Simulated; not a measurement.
WTe₂: single-point calculation

- system: WTe₂ (P-6m2, 12 atoms in the cell)
- method: DFT PBE+D3(BJ), scalar-relativistic, plane waves, PAW, no spin polarisation

The structure derives from a Materials Project entry. It belongs to a series of runs on one base structure; here: the host in the larger cell, on the changed cell's mesh. Figures and captions count atoms from 1; the log counts them from 0 in places.

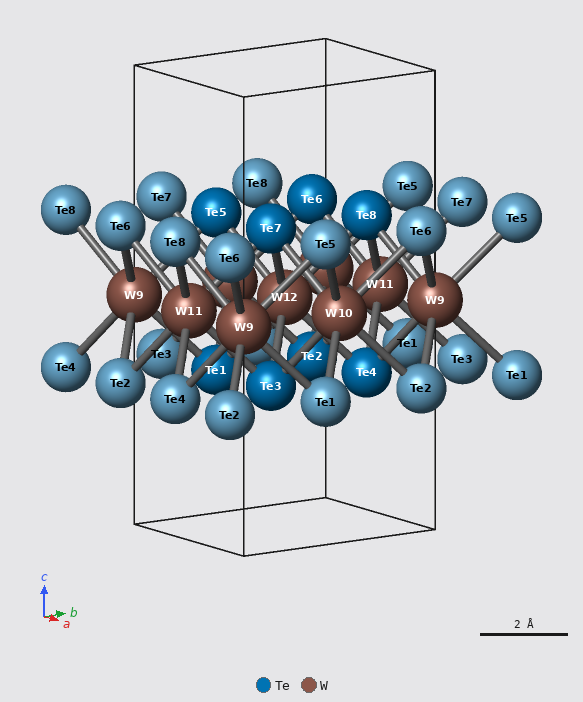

Fig. 1: The structure as given in the input (ball-and-stick view of the cell of the calculation, with the vacuum cut short, seen slightly off an axis; neighbours outside the cell are drawn fainter; atoms are numbered from 1 in the order of the input). Near neighbours in the crystal (not all of them lie inside the picture): Te has 3 W at 2.73 Å; W has 6 Te at 2.73 Å.

## Input file
```yaml
crystal:
  lattice:
    - [7.0185751834, 0.0, 0.0]
    - [-3.5092875917, 6.0782644072, 0.0]
    - [0.0, 0.0, 17.3498049562]
  atoms:
    - { symbol: Te, position: [0.1666666667, 0.3333333333, 0.8948340173] }
    - { symbol: Te, position: [0.1666666667, 0.8333333333, 0.8948340173] }
    - { symbol: Te, position: [0.6666666667, 0.3333333333, 0.8948340173] }
    - { symbol: Te, position: [0.6666666667, 0.8333333333, 0.8948340173] }
    - { symbol: Te, position: [0.1666666667, 0.3333333333, 0.1051659827] }
    - { symbol: Te, position: [0.1666666667, 0.8333333333, 0.1051659827] }
    - { symbol: Te, position: [0.6666666667, 0.3333333333, 0.1051659827] }
    - { symbol: Te, position: [0.6666666667, 0.8333333333, 0.1051659827] }
    - { symbol: W, position: [0.0, 0.0, 0.0] }
    - { symbol: W, position: [0.0, 0.5, 0.0] }
    - { symbol: W, position: [0.5, 0.0, 0.0] }
    - { symbol: W, position: [0.5, 0.5, 0.0] }
basis:
  ecutwfc: 420
kpoints:
  mp_grid: { grid: [6, 6, 2] }
hamiltonian:
  xc: pbe
  dispersion: d3bj
scf:
  occupations: { method: gaussian, width: 0.02 }
output:
  forces: true
  stress: true
  eigenvalues: true
```

Launched with:
```bash
dft run input.yaml --threads 2 --pin off --max-ram 5120MiB --backend cpu --events-out ev --progress --plain --runs-dir out
```

## Log
```
Engine: dft, x86_64-unknown-linux-gnu
Pseudopotentials: kind: paw
Pseudopotential: Te, paw, valence charge 16, recommended cutoff 420 eV (normal), Te.paw
Pseudopotential: W, paw, valence charge 14, recommended cutoff 420 eV (normal), W.paw
Functional definition: PBE
  parameter kappa = 0.804
  parameter beta = 0.06672455060314922
  exchange = pbe_x(kappa = kappa, mu = beta*pi^2/3)
  correlation = pbe_c(beta = beta)
Crystal: 12 atoms, lattice volume = 740.156 Å³
Basis set: ecut = 420 eV, 14523 PW (Γ), exchange–correlation on 96×96×240 points (8 copies of the dense FFT grid, shifted against one another)
Bands: 111, of which v1, the nominal top of the filled ones, is band 92 counted from 1 (91 counted from 0)
Symmetry: 48 space group operations
Space group: P-6m2 (ITA 187), of the structure as read, at distance tolerance 9.0e-5 Å
k-points: 14 of 72 (time reversal used)
Non-local potential: Te, projectors of the file, l = 0: 2, l = 1: 2, l = 2: 2, l = 3: 2
Non-local potential: W, projectors of the file, l = 0: 3, l = 1: 2, l = 2: 2, l = 3: 1
PAW form: soft (Blöchl's): semilocal exchange-correlation on the pseudo side does not see the compensation charge
PAW one-centre angular grid: Te, 590 points (default); XC on 64 Gauss nodes
PAW one-centre angular grid: W, 590 points (default); XC on 64 Gauss nodes
Initial density: superposition of atomic densities (neutral atoms: chi_scale 0, normalization atom), corrected by the library's trained network
Initial wavefunctions: pseudopotential atomic-orbital guess
Functional: x = pbe(κ = 0.804, μ = 0.2195149727645171), c = pbe(β = 0.06672455060314922)
SCF iter   1: F=—  HF=-97384.331287 eV  |F-HF|=—  |Δ(HF+E_count)|=         —  Δρ=2.89e-3  dr2=3.07e-2  ethr=1.77e-3  ⟨swp⟩=8.0  Hψ=6470  notcnv=0  defer=1
preconditioner: auto → Resta (q_TF=auto, 2.163 Å⁻¹)  ε∞=3.4  [insulator: Δε(μ)=1.216 eV  Ē_g=7.481 eV  σ=0.020 eV  W_gap=1.00  n_scr=136 (ndim 8)  ℏωp=11.6 eV  f_vac=0.574  D(μ)=0.00/eV (n_scr^D=0)  ε∞_Penn≈3.4  vacuum switching on, ρ_ref=4.1e-3 e/Å³]
SCF iter   2: F=—  HF=-97384.347262 eV  |F-HF|=—  |Δ(HF+E_count)|=   1.60e-2  Δρ=1.59e-3  dr2=9.85e-3  ethr=1.67e-5  ⟨swp⟩=2.6  Hψ=3119  notcnv=0  defer=194
SCF iter   3: F=—  HF=-97384.357575 eV  |F-HF|=—  |Δ(HF+E_count)|=   1.03e-2  Δρ=1.90e-4  dr2=5.52e-4  ethr=5.36e-6  ⟨swp⟩=2.1  Hψ=1937  notcnv=0  defer=124
automatic band count: iteration 3 solves 106 bands in place of 111: the levels show a gap, and the empty bands left out lie too high to hold charge; the band table lists the bands solved (type scf.n_extra_bands for more)
SCF iter   4: F=—  HF=-97384.357680 eV  |F-HF|=—  |Δ(HF+E_count)|=   1.04e-4  Δρ=1.47e-4  dr2=5.73e-4  ethr=3.00e-7  ⟨swp⟩=2.6  Hψ=2581  notcnv=0  defer=124
SCF iter   5: F=—  HF=-97384.357646 eV  |F-HF|=—  |Δ(HF+E_count)|=   3.32e-5  Δρ=4.87e-5  dr2=6.97e-5  ethr=3.00e-7  ⟨swp⟩=2.1  Hψ=1755  notcnv=0  defer=124
SCF iter   6: F=—  HF=-97384.357885 eV  |F-HF|=—  |Δ(HF+E_count)|=   2.38e-4  Δρ=1.43e-5  dr2=2.18e-6  ethr=3.79e-8  ⟨swp⟩=2.8  Hψ=1855  notcnv=0  defer=124
SCF iter   7: F=—  HF=-97384.357885 eV  |F-HF|=—  |Δ(HF+E_count)|=   5.04e-7  Δρ=5.56e-6  dr2=7.32e-7  ethr=1.18e-9  ⟨swp⟩=3.2  Hψ=3052  notcnv=0  defer=124
SCF iter   8: F=-97384.357885 eV  HF=-97384.357885 eV  |F-HF|=6.49e-8  |Δ(HF+E_count)|=   3.04e-8  Δρ=1.95e-6  dr2=9.05e-8  ethr=5.43e-11  ⟨swp⟩=10.9  Hψ=6765  notcnv=0
SCF 1 converged in 8 iterations: F = -97384.357885 eV  dr2 = 9.05e-8
  greatest PAW one-centre occupation: 0.999 electrons in one spin orbital (limit 2), on the W atom at site 11 (counted from 0), in its partial waves of l = 0
```

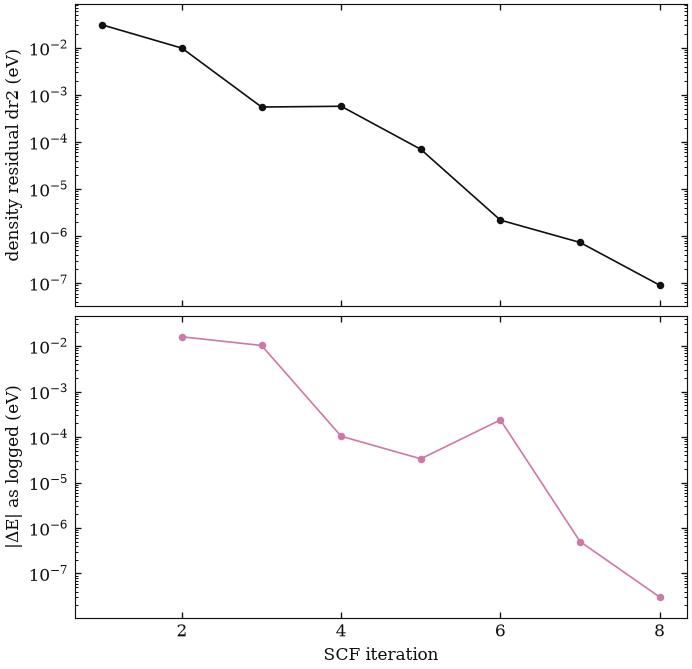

Fig. 2: Convergence of the self-consistent field: density residual dr2 and size of the energy change against the SCF iteration. The residual falls almost steadily, with no more than small rises.

```
SCF converged after 8 iterations
Free energy (F): -97384.357885 eV
Harris-Foulkes:  -97384.357885 eV  (|F-HF|=6.49e-8)
Internal energy: -97384.357885 eV  (E = F + TS)
E sigma→0 (E₀):  -97384.357885 eV
Fermi energy:    3.049045 eV
--- Per-component energies (eV) ---
  E_band       = -4314.504272
  E_kinetic    = 3252.783359
  E_local      = -107358.444983  (includes V_loc(G=0)·N_el)
  E_nonlocal   = -2473.192172
  E_hartree    = 53801.143514
  E_xc         = -2063.159461
  E_vxc        = -1790.110470  (∫ρ·V_xc dr)
  E_paw        = -71554.032914  (= ΣΔE_a)
  E_vpaw       = -3547.762650  (= ΣTr[D̂ρ^β])
  E_aug_tail   = -0.001592  (compensation charges beyond the density's cutoff)
  E_ewald      = 29015.228990
  E_disp       = -4.682627  (pairwise vdW)
  E_smearing   = -0.000000  (= −TS)
  E_closure    = -0.000000  (closes the sum)
  Σ components = -97384.357885   (vs F -97384.357885, Δ=0.00e0)
--- Forces (eV/Å), atoms counted from 1 ---
  atom   1  Te     0.00000000    -0.00000000     0.00640463
  atom   2  Te     0.00000000    -0.00000000     0.00640463
  atom   3  Te     0.00000000    -0.00000000     0.00640463
  atom   4  Te     0.00000000    -0.00000000     0.00640463
  atom   5  Te     0.00000000    -0.00000000    -0.00640463
  atom   6  Te     0.00000000    -0.00000000    -0.00640463
  atom   7  Te     0.00000000    -0.00000000    -0.00640463
  atom   8  Te     0.00000000    -0.00000000    -0.00640463
  atom   9  W     -0.00000000     0.00000000    -0.00000000
  atom  10  W     -0.00000000     0.00000000    -0.00000000
  atom  11  W     -0.00000000     0.00000000    -0.00000000
  atom  12  W     -0.00000000     0.00000000    -0.00000000
  max |Σ_I F_I| component: 2.46e-17 eV/Å
--- Stress (GPa, compression-positive) ---
       -0.005431       0.000000       0.000000
        0.000000      -0.005431      -0.000000
        0.000000      -0.000000      -0.038789
  P = ⅓ Tr σ = -0.0166 GPa (-0.166 kbar)
--- Band table (eV; the first three rows and the last of 14) ---
  k-point 0: bands = ["-71.3932", "-71.3895", "-71.3895", "-71.3895", "-35.7217", "-35.7217", "-35.7217", "-35.6888", "-35.6888", "-35.6888", "-35.6700", "-35.6535", "-35.6535", "-35.6535", "-35.6234", "-35.6234", "-34.1901", "-34.1901", "-34.1901", "-34.1893", "-34.1893", "-34.1779", "-34.1779", "-34.1767", "-34.1767", "-34.1767", "-34.1676", "-34.1676", "-34.1676", "-34.1628", "-34.1628", "-34.1628", "-34.1300", "-34.1300", "-34.1300", "-34.1277", "-34.1277", "-34.1277", "-34.1256", "-34.1256", "-34.1157", "-34.1121", "-34.1121", "-34.1074", "-34.1037", "-34.1037", "-34.1037", "-34.1017", "-34.1017", "-34.1017", "-34.0962", "-34.0962", "-34.0962", "-34.0944", "-34.0944", "-34.0944", "-10.6924", "-9.5422", "-8.4551", "-8.4551", "-8.4551", "-8.1410", "-8.1410", "-8.1410", "-3.5912", "-3.5912", "-3.5912", "-3.2561", "-2.4621", "-2.4621", "-2.4621", "-1.1972", "-1.1972", "-1.1972", "0.0135", "0.0135", "0.0135", "0.3221", "0.5399", "0.5399", "0.5399", "0.6920", "0.6920", "1.4309", "1.4309", "1.4309", "1.6121", "1.6121", "1.8110", "2.0134", "2.0134", "2.0134", "4.2972", "4.2972", "4.2972", "4.5627", "4.5627", "4.5627", "5.4250", "5.4250", "5.4250", "5.6327", "5.6327", "5.8901", "5.8901", "5.8901"]
  k-point 1: bands = ["-71.3932", "-71.3895", "-71.3895", "-71.3895", "-35.7217", "-35.7217", "-35.7217", "-35.6888", "-35.6888", "-35.6888", "-35.6699", "-35.6535", "-35.6535", "-35.6535", "-35.6234", "-35.6234", "-34.1901", "-34.1901", "-34.1901", "-34.1893", "-34.1893", "-34.1779", "-34.1779", "-34.1767", "-34.1767", "-34.1767", "-34.1676", "-34.1676", "-34.1676", "-34.1628", "-34.1628", "-34.1628", "-34.1300", "-34.1300", "-34.1300", "-34.1277", "-34.1277", "-34.1277", "-34.1256", "-34.1256", "-34.1157", "-34.1121", "-34.1121", "-34.1074", "-34.1036", "-34.1036", "-34.1036", "-34.1017", "-34.1017", "-34.1017", "-34.0962", "-34.0962", "-34.0962", "-34.0944", "-34.0944", "-34.0944", "-10.6924", "-9.5422", "-8.4551", "-8.4551", "-8.4551", "-8.1410", "-8.1410", "-8.1410", "-3.5912", "-3.5912", "-3.5912", "-3.2561", "-2.4621", "-2.4621", "-2.4621", "-1.1972", "-1.1972", "-1.1972", "0.0135", "0.0135", "0.0135", "0.3221", "0.5399", "0.5399", "0.5399", "0.6920", "0.6920", "1.4309", "1.4309", "1.4309", "1.6121", "1.6121", "1.8110", "2.0134", "2.0134", "2.0134", "4.2972", "4.2972", "4.2972", "4.5627", "4.5627", "4.5627", "5.4250", "5.4250", "5.4250", "5.6327", "5.6327", "5.8901", "5.8901", "5.8901"]
  k-point 2: bands = ["-71.3929", "-71.3897", "-71.3895", "-71.3895", "-35.7185", "-35.7185", "-35.7151", "-35.6888", "-35.6888", "-35.6875", "-35.6712", "-35.6568", "-35.6568", "-35.6515", "-35.6300", "-35.6254", "-34.1892", "-34.1886", "-34.1886", "-34.1879", "-34.1878", "-34.1786", "-34.1771", "-34.1769", "-34.1768", "-34.1768", "-34.1690", "-34.1673", "-34.1673", "-34.1642", "-34.1642", "-34.1639", "-34.1301", "-34.1301", "-34.1291", "-34.1283", "-34.1283", "-34.1276", "-34.1258", "-34.1244", "-34.1163", "-34.1116", "-34.1115", "-34.1066", "-34.1041", "-34.1035", "-34.1034", "-34.1034", "-34.1010", "-34.1010", "-34.0974", "-34.0965", "-34.0965", "-34.0955", "-34.0946", "-34.0946", "-10.5877", "-9.4731", "-8.6936", "-8.4749", "-8.4749", "-8.2754", "-8.1456", "-8.1456", "-3.4155", "-3.4155", "-3.2421", "-3.1354", "-2.3704", "-2.3704", "-2.1968", "-1.2896", "-1.1831", "-1.1831", "-0.1419", "-0.1419", "0.0946", "0.1939", "0.4201", "0.5707", "0.5881", "0.5881", "0.7787", "0.9155", "0.9155", "1.2982", "1.4618", "1.5949", "1.8106", "1.9394", "2.0411", "2.0411", "4.2705", "4.2705", "4.3081", "4.3207", "4.5420", "4.5420", "5.2615", "5.2746", "5.6873", "5.7171", "5.7380", "5.7380", "5.7481", "5.8305"]
  k-point 13: bands = ["-71.3909", "-71.3909", "-71.3909", "-71.3890", "-35.7021", "-35.6910", "-35.6891", "-35.6818", "-35.6818", "-35.6818", "-35.6807", "-35.6807", "-35.6807", "-35.6464", "-35.6464", "-35.6464", "-34.1829", "-34.1829", "-34.1829", "-34.1806", "-34.1806", "-34.1806", "-34.1776", "-34.1763", "-34.1746", "-34.1746", "-34.1746", "-34.1743", "-34.1710", "-34.1710", "-34.1710", "-34.1632", "-34.1321", "-34.1318", "-34.1278", "-34.1278", "-34.1278", "-34.1248", "-34.1248", "-34.1248", "-34.1111", "-34.1111", "-34.1111", "-34.1064", "-34.1064", "-34.1064", "-34.1029", "-34.1029", "-34.1029", "-34.1012", "-34.0999", "-34.0999", "-34.0999", "-34.0964", "-34.0944", "-34.0938", "-9.5423", "-9.5423", "-9.5423", "-8.7909", "-8.7909", "-8.7909", "-8.0967", "-7.8953", "-2.6256", "-2.3793", "-2.0476", "-2.0476", "-2.0476", "-1.6995", "-1.4856", "-1.4856", "-1.4856", "-0.8441", "-0.7937", "-0.7937", "-0.7937", "-0.7579", "-0.2461", "-0.2461", "-0.2461", "0.4842", "0.7348", "0.7348", "0.7348", "1.3511", "1.3511", "1.3511", "1.8400", "1.8400", "1.8400", "2.4487", "3.6494", "3.7674", "3.7674", "3.7674", "4.4529", "4.4737", "4.4737", "4.4737", "4.6452", "4.6452", "4.6452", "5.3712", "6.1905", "6.1905"]
```

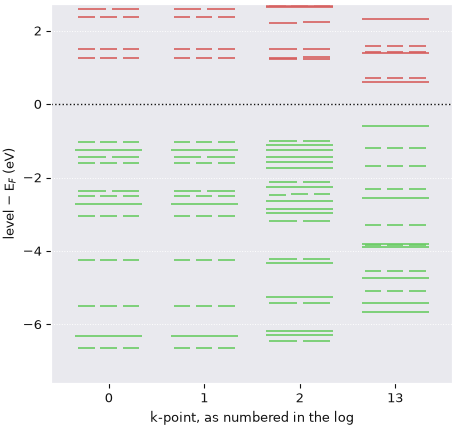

Fig. 3: Kohn–Sham levels near the Fermi level (dotted) at the few k-points that the log prints; levels within 0.02 eV of each other stand side by side. Among these points the highest filled and lowest empty levels are 1.20 eV apart, which is the gap on the mesh.

## Key numbers

| quantity | value |
| --- | --- |
| outcome | converged |
| space group (tolerance 0.01 Å) | P-6m2 (187) |
| electrons treated | 184 |
| free energy | −97384.3579 eV |
| Fermi energy | 3.049 eV |
| gap on the k-point mesh | 1.20 eV |
| pressure | −0.02 GPa |
| largest force (length of the vector) | 0.006 eV/Å |
| hardware | 2 threads of Intel Xeon (Granite Rapids), 16 GiB of memory available, shared host |
| wall time | 20 s (CPU time 40 s) |
| peak memory | 1.7 GiB |

## Notes

Spin–orbit coupling is left out, which matters for W.
